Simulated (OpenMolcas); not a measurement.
**Cr⁴⁺: multiconfigurational calculation**

System: Cr⁴⁺, among 4 point charges of −2.5 e at 1.56 Å, tetrahedron (Td), whose field is part of the energies.
Method: state-averaged CASSCF, active space 2 electrons in the shell 3d, basis ANO-RCC-VDZP, DKH2 scalar Hamiltonian, spin-orbit coupling by RASSI with atomic mean-field integrals (OpenMolcas).

Input file:
```
&GATEWAY
Coord
1

Cr 0.0 0.0 0.0
Basis=ANO-RCC-VDZP
Group=NoSym
NoMove
AngMom=0.0 0.0 0.0
AMFI
XField
4 Angstrom 0
0.900666 0.900666 0.900666 -2.500000
0.900666 -0.900666 -0.900666 -2.500000
-0.900666 0.900666 -0.900666 -2.500000
-0.900666 -0.900666 0.900666 -2.500000
&SEWARD
&RASSCF
FileOrb=start.orb
Symmetry=1
Spin=3
nActEl=2 0 0
Inactive=9
Ras2=5
CIRoot=10 10 1
SDav=10
CIMx=300
Iter=120 100
PrWF=0.3
OrbListing=Nothing
MaxOrb=0
>>> COPY $Project.JobIph JOB001
&RASSCF
FileOrb=start.orb
Symmetry=1
Spin=1
nActEl=2 0 0
Inactive=9
Ras2=5
CIRoot=15 15 1
SDav=15
CIMx=300
Iter=120 100
PrWF=0.3
OrbListing=Nothing
MaxOrb=0
>>> COPY $Project.JobIph JOB002
&RASSI
NrOfJobIphs=2 10 15
1 2 3 4 5 6 7 8 9 10
1 2 3 4 5 6 7 8 9 10 11 12 13 14 15
IphNames
JOB001
JOB002
EJob
SpinOrbit
DIPRint=1.0
SOCoupling=1000.0
Subsets=2
Property=9
'ANGMOM' 1 'ANGMOM' 2 'ANGMOM' 3 'MLTPL  1' 1 'MLTPL  1' 2 'MLTPL  1' 3
'AMFI' 1 'AMFI' 2 'AMFI' 3
SOProperty=3
'ANGMOM' 1 'ANGMOM' 2 'ANGMOM' 3
```

The file start.orb holds starting orbitals from an earlier step. A driver script formed the levels outside the program, from RASSI's spin-orbit matrix and the active-space energies, averaged over the components of each term or state.

Hardware: 1 thread of Arm Neoverse N1, 24 GiB of memory available, shared host.

Command:
```bash
OMP_NUM_THREADS=1 MOLCAS_MEM=1689 MOLCAS_PROJECT=a pymolcas a.inp > a.log  # once for each step of the input, in one work folder
```

The program's output (extracts):
```
--- SEWARD ---
Basis set label: CR.ANO-RCC...5S4P2D1F.

      Electronic valence basis set:
      ------------------
      Associated Effective Charge  24.000000 au
      Associated Actual Charge     24.000000 au
      Nuclear Model: Point charge

      Shell  nPrim  nBasis  Cartesian Spherical Contaminant
         s      21       5        X
         p      15       4        X
         d      10       2                 X
         f       6       1                 X
                  Relativistic Douglas-Kroll-Hess integrals:
                    - DKH order of Hamiltonian: 2
                    - DKH order of Properties : 0
                  Atomic mean-field integrals
--- RASSCF ---
Wave function specifications:
      -----------------------------

      Number of closed shell electrons          18
      Number of electrons in active shells       2
      Max number of holes in RAS1 space          0
      Max nr of electrons in RAS3 space          0
      Number of inactive orbitals                9
      Number of active orbitals                  5
      Number of secondary orbitals              20
      Spin quantum number                      1.0
      State symmetry                             1
Orbital specifications:
      -----------------------

      Symmetry species                           1
                                                 a
      Frozen orbitals                            0
      Inactive orbitals                          9
      Active orbitals                            5
      RAS1 orbitals                              0
      RAS2 orbitals                              5
      RAS3 orbitals                              0
      Secondary orbitals                        20
      Deleted orbitals                           0
      Number of basis functions                 34
      Number of CSFs                            10
      Number of root(s) required                10
      Iter CI   SX   CI       RASSCF       Energy    max ROT     max BLB   max BLB  Level Ln srch  Step   QN
          iter iter root      energy       change     param      element    value   shift minimum  type update
 Nr of preliminary CI iterations:   1
      Total energies have been shifted. Add                -1000.00 au
        1   1    8    0   -59.13898554    0.00E+00  -2.65E-01*   8  21 1 -6.00E-01*  0.15   0.00    SX    NO
        2   1    8    0   -59.54985246   -4.11E-01*  4.10E-02    7  20 1  1.48E-01*  0.41   0.00    SX    NO
        3   1    7    0   -59.55980329   -9.95E-03*  1.17E-02    5  22 1  1.23E-02*  0.36   0.00    SX    NO
        4   1    7    0   -59.56026576   -4.62E-04*  2.10E-03    9  22 1  7.02E-03*  0.37   0.00    SX    NO
        5   1    7    0   -59.56029561   -2.99E-05*  5.22E-04    9  10 1  1.18E-03*  0.37   0.95    QN   YES
        6   1    6    0   -59.56029827   -2.65E-06*  1.40E-04    9  10 1  4.09E-04*  0.37   1.31    QN   YES
        7   1    5    0   -59.56029849   -2.19E-07*  1.94E-05    9  10 1  3.78E-05   0.37   1.07    QN   YES
        8   1    5    0   -59.56029849   -4.30E-09  -6.81E-06    8  26 1 -7.76E-06   0.37   1.20    QN   YES
      Convergence after  8 iterations
        9   1    5    0   -59.56029849   -1.68E-10  -6.81E-06    7  11 1 -2.73E-07   0.37   1.20    QN   YES
      Natural orbitals and occupation numbers for root  1
      sym 1:   0.000000   0.000000   1.000000  -0.000000   1.000000
      Natural orbitals and occupation numbers for root  2
      sym 1:  -0.000000   0.795977   0.204023   0.204023   0.795977
      Natural orbitals and occupation numbers for root  3
      sym 1:  -0.000000   0.140143   0.140143   0.859857   0.859857
::    RASSCF root number  1 Total energy:  -1059.61175573
::    RASSCF root number  2 Total energy:  -1059.59003210
::    RASSCF root number  3 Total energy:  -1059.59003210
::    RASSCF root number  4 Total energy:  -1059.59003210
::    RASSCF root number  5 Total energy:  -1059.57347370
::    RASSCF root number  6 Total energy:  -1059.57347370
::    RASSCF root number  7 Total energy:  -1059.57347370
::    RASSCF root number  8 Total energy:  -1059.50023726
::    RASSCF root number  9 Total energy:  -1059.50023726
::    RASSCF root number 10 Total energy:  -1059.50023726
--- RASSCF ---
Wave function specifications:
      -----------------------------

      Number of closed shell electrons          18
      Number of electrons in active shells       2
      Max number of holes in RAS1 space          0
      Max nr of electrons in RAS3 space          0
      Number of inactive orbitals                9
      Number of active orbitals                  5
      Number of secondary orbitals              20
      Spin quantum number                      0.0
      State symmetry                             1
Orbital specifications:
      -----------------------

      Symmetry species                           1
                                                 a
      Frozen orbitals                            0
      Inactive orbitals                          9
      Active orbitals                            5
      RAS1 orbitals                              0
      RAS2 orbitals                              5
      RAS3 orbitals                              0
      Secondary orbitals                        20
      Deleted orbitals                           0
      Number of basis functions                 34
      Number of CSFs                            15
      Number of root(s) required                15
      Iter CI   SX   CI       RASSCF       Energy    max ROT     max BLB   max BLB  Level Ln srch  Step   QN
          iter iter root      energy       change     param      element    value   shift minimum  type update
 Nr of preliminary CI iterations:   1
      Total energies have been shifted. Add                -1000.00 au
        1   1    8    0   -59.47742873    0.00E+00   1.66E-02   14  27 1 -8.80E-03*  0.37   0.00    SX    NO
        2   1    7    0   -59.47829021   -8.61E-04*  9.62E-04    9  21 1 -9.48E-03*  0.35   0.00    SX    NO
        3   1    6    0   -59.47833399   -4.38E-05*  8.70E-04    5  21 1 -8.04E-04*  0.35   0.00    SX    NO
        4   1    6    0   -59.47833647   -2.48E-06*  5.00E-05    9  21 1 -4.97E-04*  0.35   0.00    SX    NO
        5   1    5    0   -59.47833662   -1.50E-07*  5.04E-05    9  13 1 -5.25E-05   0.35   1.03    QN   YES
        6   1    4    0   -59.47833663   -1.09E-08*  3.75E-06    9  13 1 -1.38E-05   0.35   1.09    QN   YES
        7   1    4    0   -59.47833663   -2.32E-10  -1.22E-06    9  13 1 -3.57E-06   0.35   1.25    QN   YES
      Convergence after  7 iterations
        8   1    4    0   -59.47833663   -1.98E-11  -1.22E-06    5  21 1  2.34E-07   0.35   1.25    QN   YES
      Natural orbitals and occupation numbers for root  1
      sym 1:   0.047556   0.025849   0.891534   0.143526   0.891534
      Natural orbitals and occupation numbers for root  2
      sym 1:   0.118772   0.001094   0.891534   0.097065   0.891534
      Natural orbitals and occupation numbers for root  3
      sym 1:   0.009130   0.629561   0.555501   0.432982   0.372826
::    RASSCF root number  1 Total energy:  -1059.53175630
::    RASSCF root number  2 Total energy:  -1059.53175630
::    RASSCF root number  3 Total energy:  -1059.51177036
::    RASSCF root number  4 Total energy:  -1059.51177036
::    RASSCF root number  5 Total energy:  -1059.51177036
::    RASSCF root number  6 Total energy:  -1059.48808829
::    RASSCF root number  7 Total energy:  -1059.48091575
::    RASSCF root number  8 Total energy:  -1059.48091575
::    RASSCF root number  9 Total energy:  -1059.48091575
::    RASSCF root number 10 Total energy:  -1059.46927181
::    RASSCF root number 11 Total energy:  -1059.46927181
::    RASSCF root number 12 Total energy:  -1059.46448995
::    RASSCF root number 13 Total energy:  -1059.46448995
::    RASSCF root number 14 Total energy:  -1059.46448995
::    RASSCF root number 15 Total energy:  -1059.31337680
--- RASSI ---
SPIN-FREE ENERGIES:
  (Shifted by EMIN (a.u.) =      -1059.6117557290)

 SF State       Relative EMIN(au)   Rel lowest level(eV)    D:o, cm**(-1)      L_eff

     1             0.0000000000        0.0000000000              0.0000         3.0
     2             0.0217236251        0.5911299530           4767.7846         3.0
     3             0.0217236251        0.5911299530           4767.7846         3.0
     4             0.0217236251        0.5911299530           4767.7846         3.0
     5             0.0382820333        1.0417071946           8401.9351         2.9
     6             0.0382820333        1.0417071946           8401.9351         2.9
     7             0.0382820333        1.0417071946           8401.9351         2.9
    11             0.0799994338        2.1768954939          17557.8463         2.3
    12             0.0799994338        2.1768954939          17557.8463         2.3
    13             0.0999853728        2.7207405969          21944.2528         2.1
    14             0.0999853728        2.7207405969          21944.2528         2.1
    15             0.0999853728        2.7207405969          21944.2528         2.1
    10             0.1115184700        3.0345721594          24475.4751         1.0
     8             0.1115184700        3.0345721594          24475.4751         1.0
     9             0.1115184700        3.0345721594          24475.4751         1.0
    16             0.1236674353        3.3651623484          27141.8648         3.9
    17             0.1308399783        3.5603371866          28716.0560         4.0
    18             0.1308399783        3.5603371866          28716.0560         4.0
    19             0.1308399783        3.5603371866          28716.0560         4.0
    20             0.1424839226        3.8771850527          31271.6064         3.7
    21             0.1424839226        3.8771850527          31271.6064         3.7
    22             0.1472657782        4.0073059704          32321.1024         3.8
    23             0.1472657782        4.0073059704          32321.1024         3.8
    24             0.1472657782        4.0073059704          32321.1024         3.8
    25             0.2983789320        8.1193043663          65486.6061         0.3
     Dipole printing threshold changed to   1.00000000E+00

++ Dipole transition strengths (spin-free states):
   -----------------------------------------------
     for osc. strength at least  1.00000000E+00

  ( Max oscillator strength is only    3.5537833336803875E-005 )
--
Eigenvalues of complex Hamiltonian:
   -----------------------------------
  (Shifted by EMIN (a.u.) =      -1059.6117557290)

 SO State       Relative EMIN(au)   Rel lowest level(eV)    D:o, cm**(-1)     J-value

     1            -0.0002313300        0.0000000000              0.0000         2.5
     2            -0.0002313300        0.0000000000              0.0000         2.5
     3            -0.0002313300        0.0000000000              0.0000         2.4
     4             0.0210044251        0.5778543332           4660.7095         2.4
     5             0.0214087621        0.5888569043           4749.4512         2.5
     6             0.0214087621        0.5888569043           4749.4512         2.5
     7             0.0214087621        0.5888569043           4749.4512         2.6
     8             0.0216231189        0.5946898494           4796.4971         2.5
     9             0.0216231189        0.5946898494           4796.4971         2.4
    10             0.0219604842        0.6038700284           4870.5402         2.6
    11             0.0219604842        0.6038700284           4870.5402         2.6
    12             0.0219604842        0.6038700284           4870.5402         2.6
    13             0.0373138419        1.0216561728           8240.2128         2.3
    14             0.0373138419        1.0216561728           8240.2128         2.3
    15             0.0373138419        1.0216561728           8240.2128         2.3
    16             0.0375292731        1.0275183552           8287.4944         2.4
    17             0.0375292731        1.0275183552           8287.4944         2.5
    18             0.0394630868        1.0801401079           8711.9175         3.3
    19             0.0394630868        1.0801401079           8711.9175         3.3
    20             0.0394630868        1.0801401079           8711.9175         2.1
    21             0.0404150597        1.1060446088           8920.8514         3.1
    22             0.0799995162        2.1831925453          17608.6354         1.5
    23             0.0799995162        2.1831925453          17608.6354         2.1
    24             0.0996635932        2.7182793397          21924.4014         1.3
    25             0.0996635932        2.7182793397          21924.4014         1.9
    26             0.0996635932        2.7182793397          21924.4014         1.9
    27             0.1100043415        2.9996654352          24193.9334         0.2
    28             0.1107967977        3.0212292682          24367.8574         0.7
    29             0.1107967977        3.0212292682          24367.8574         0.7
    30             0.1107967977        3.0212292682          24367.8574         1.0
    31             0.1123324286        3.0630159136          24704.8894         2.0
    32             0.1123324286        3.0630159136          24704.8894         1.0
    33             0.1126092531        3.0705486899          24765.6454         1.8
    34             0.1126092531        3.0705486899          24765.6454         1.8
    35             0.1126092531        3.0705486899          24765.6454         1.1
    36             0.1237005466        3.3723581634          27199.9029         3.1
    37             0.1308629379        3.5672567580          28771.8661         2.0
    38             0.1308629379        3.5672567580          28771.8661         3.5
    39             0.1308629379        3.5672567580          28771.8661         3.7
    40             0.1425231480        3.8845472393          31330.9864         2.9
    41             0.1425231480        3.8845472393          31330.9864         3.1
Weights of the five most important spin-orbit-free states for each spin-orbit state.

 SO State  Total energy (au)           Spin-free states, spin, and weights
 -------------------------------------------------------------------------------------------------------
    1        -0.000231       1 1.0  0.9901    2 1.0  0.0045    3 1.0  0.0026    4 1.0  0.0026   13 0.0  0.0001
    2        -0.000231       1 1.0  0.9901    3 1.0  0.0045    4 1.0  0.0035    2 1.0  0.0016   15 0.0  0.0001
    3        -0.000231       1 1.0  0.9901    4 1.0  0.0036    2 1.0  0.0036    3 1.0  0.0025   14 0.0  0.0001
    4         0.021004       3 1.0  0.3333    2 1.0  0.3333    4 1.0  0.3333    1 1.0  0.0000    5 1.0  0.0000
    5         0.021409       4 1.0  0.4901    3 1.0  0.3174    2 1.0  0.1742    1 1.0  0.0097    7 1.0  0.0040
    6         0.021409       2 1.0  0.3711    4 1.0  0.3130    3 1.0  0.2976    1 1.0  0.0097    7 1.0  0.0034
    7         0.021409       2 1.0  0.4364    3 1.0  0.3667    4 1.0  0.1786    1 1.0  0.0097    5 1.0  0.0037
    8         0.021623       4 1.0  0.5813    2 1.0  0.2297    3 1.0  0.1624    6 1.0  0.0129    5 1.0  0.0115
    9         0.021623       3 1.0  0.4865    2 1.0  0.4192    4 1.0  0.0677    7 1.0  0.0159    5 1.0  0.0055
   10         0.021960       4 1.0  0.4936    2 1.0  0.2515    3 1.0  0.2482    7 1.0  0.0032    5 1.0  0.0017
   11         0.021960       4 1.0  0.4813    3 1.0  0.2631    2 1.0  0.2490    7 1.0  0.0032    6 1.0  0.0017
   12         0.021960       2 1.0  0.4929    3 1.0  0.4820    4 1.0  0.0184    5 1.0  0.0032    6 1.0  0.0032
```

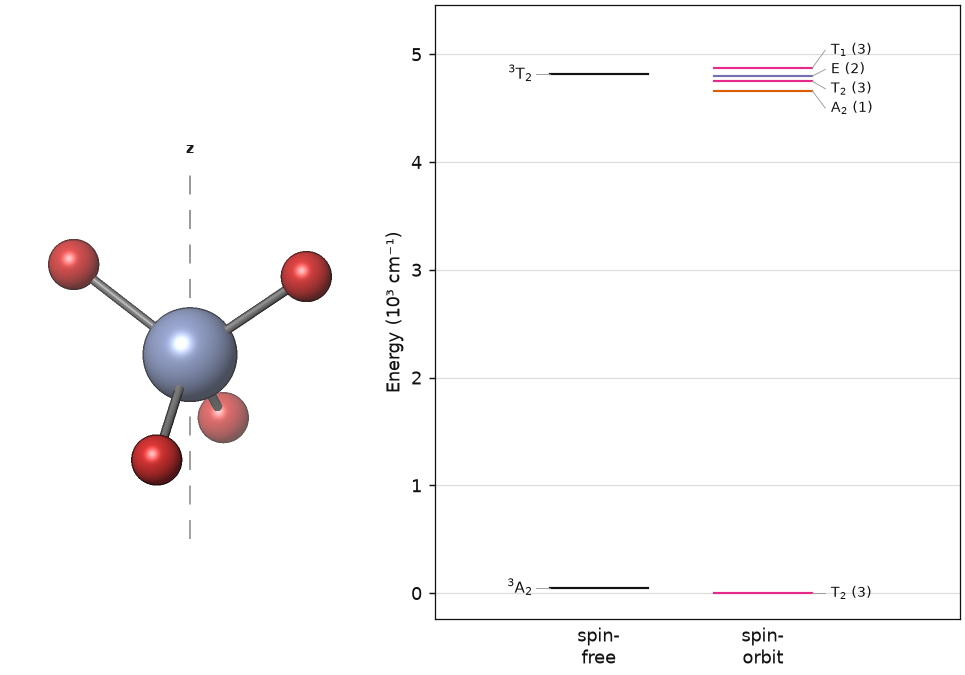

**Figure 1.** Cr⁴⁺ (3d²) among 4 point charges of −2.5 e at 1.56 Å, arranged as: tetrahedron (Td), with its levels. Labels give the representation in O, Td, D4 or D3 as the site allows (double group for half-integer spin) where it could be assigned and, in brackets, the degeneracy; spin-free states, where drawn, share the zero of the spin-orbit levels. The ground level is T₂, 3-fold degenerate, 100 % from states of spin multiplicity 3. The next level lies at 4,660 cm⁻¹ (A₂). The lowest spin-free state is ³A₂, from the free-ion F term; of the same spin there follows at 4,770 cm⁻¹ (³T₂) above it.

Summary:

```
                                 quantity                value
                                  outcome            converged
      energy of the lowest spin-free term  −1059.61176 hartree
    energy of the lowest spin-orbit level  −1059.61199 hartree
largest spread among components of a term             0.0 cm⁻¹
                                wall time                7.6 s
```

Remarks:

Without dynamic correlation the splittings between terms come out too large, often by 20 to 50 %. Limits: point charges lack covalency, field too small at true ligand charges.
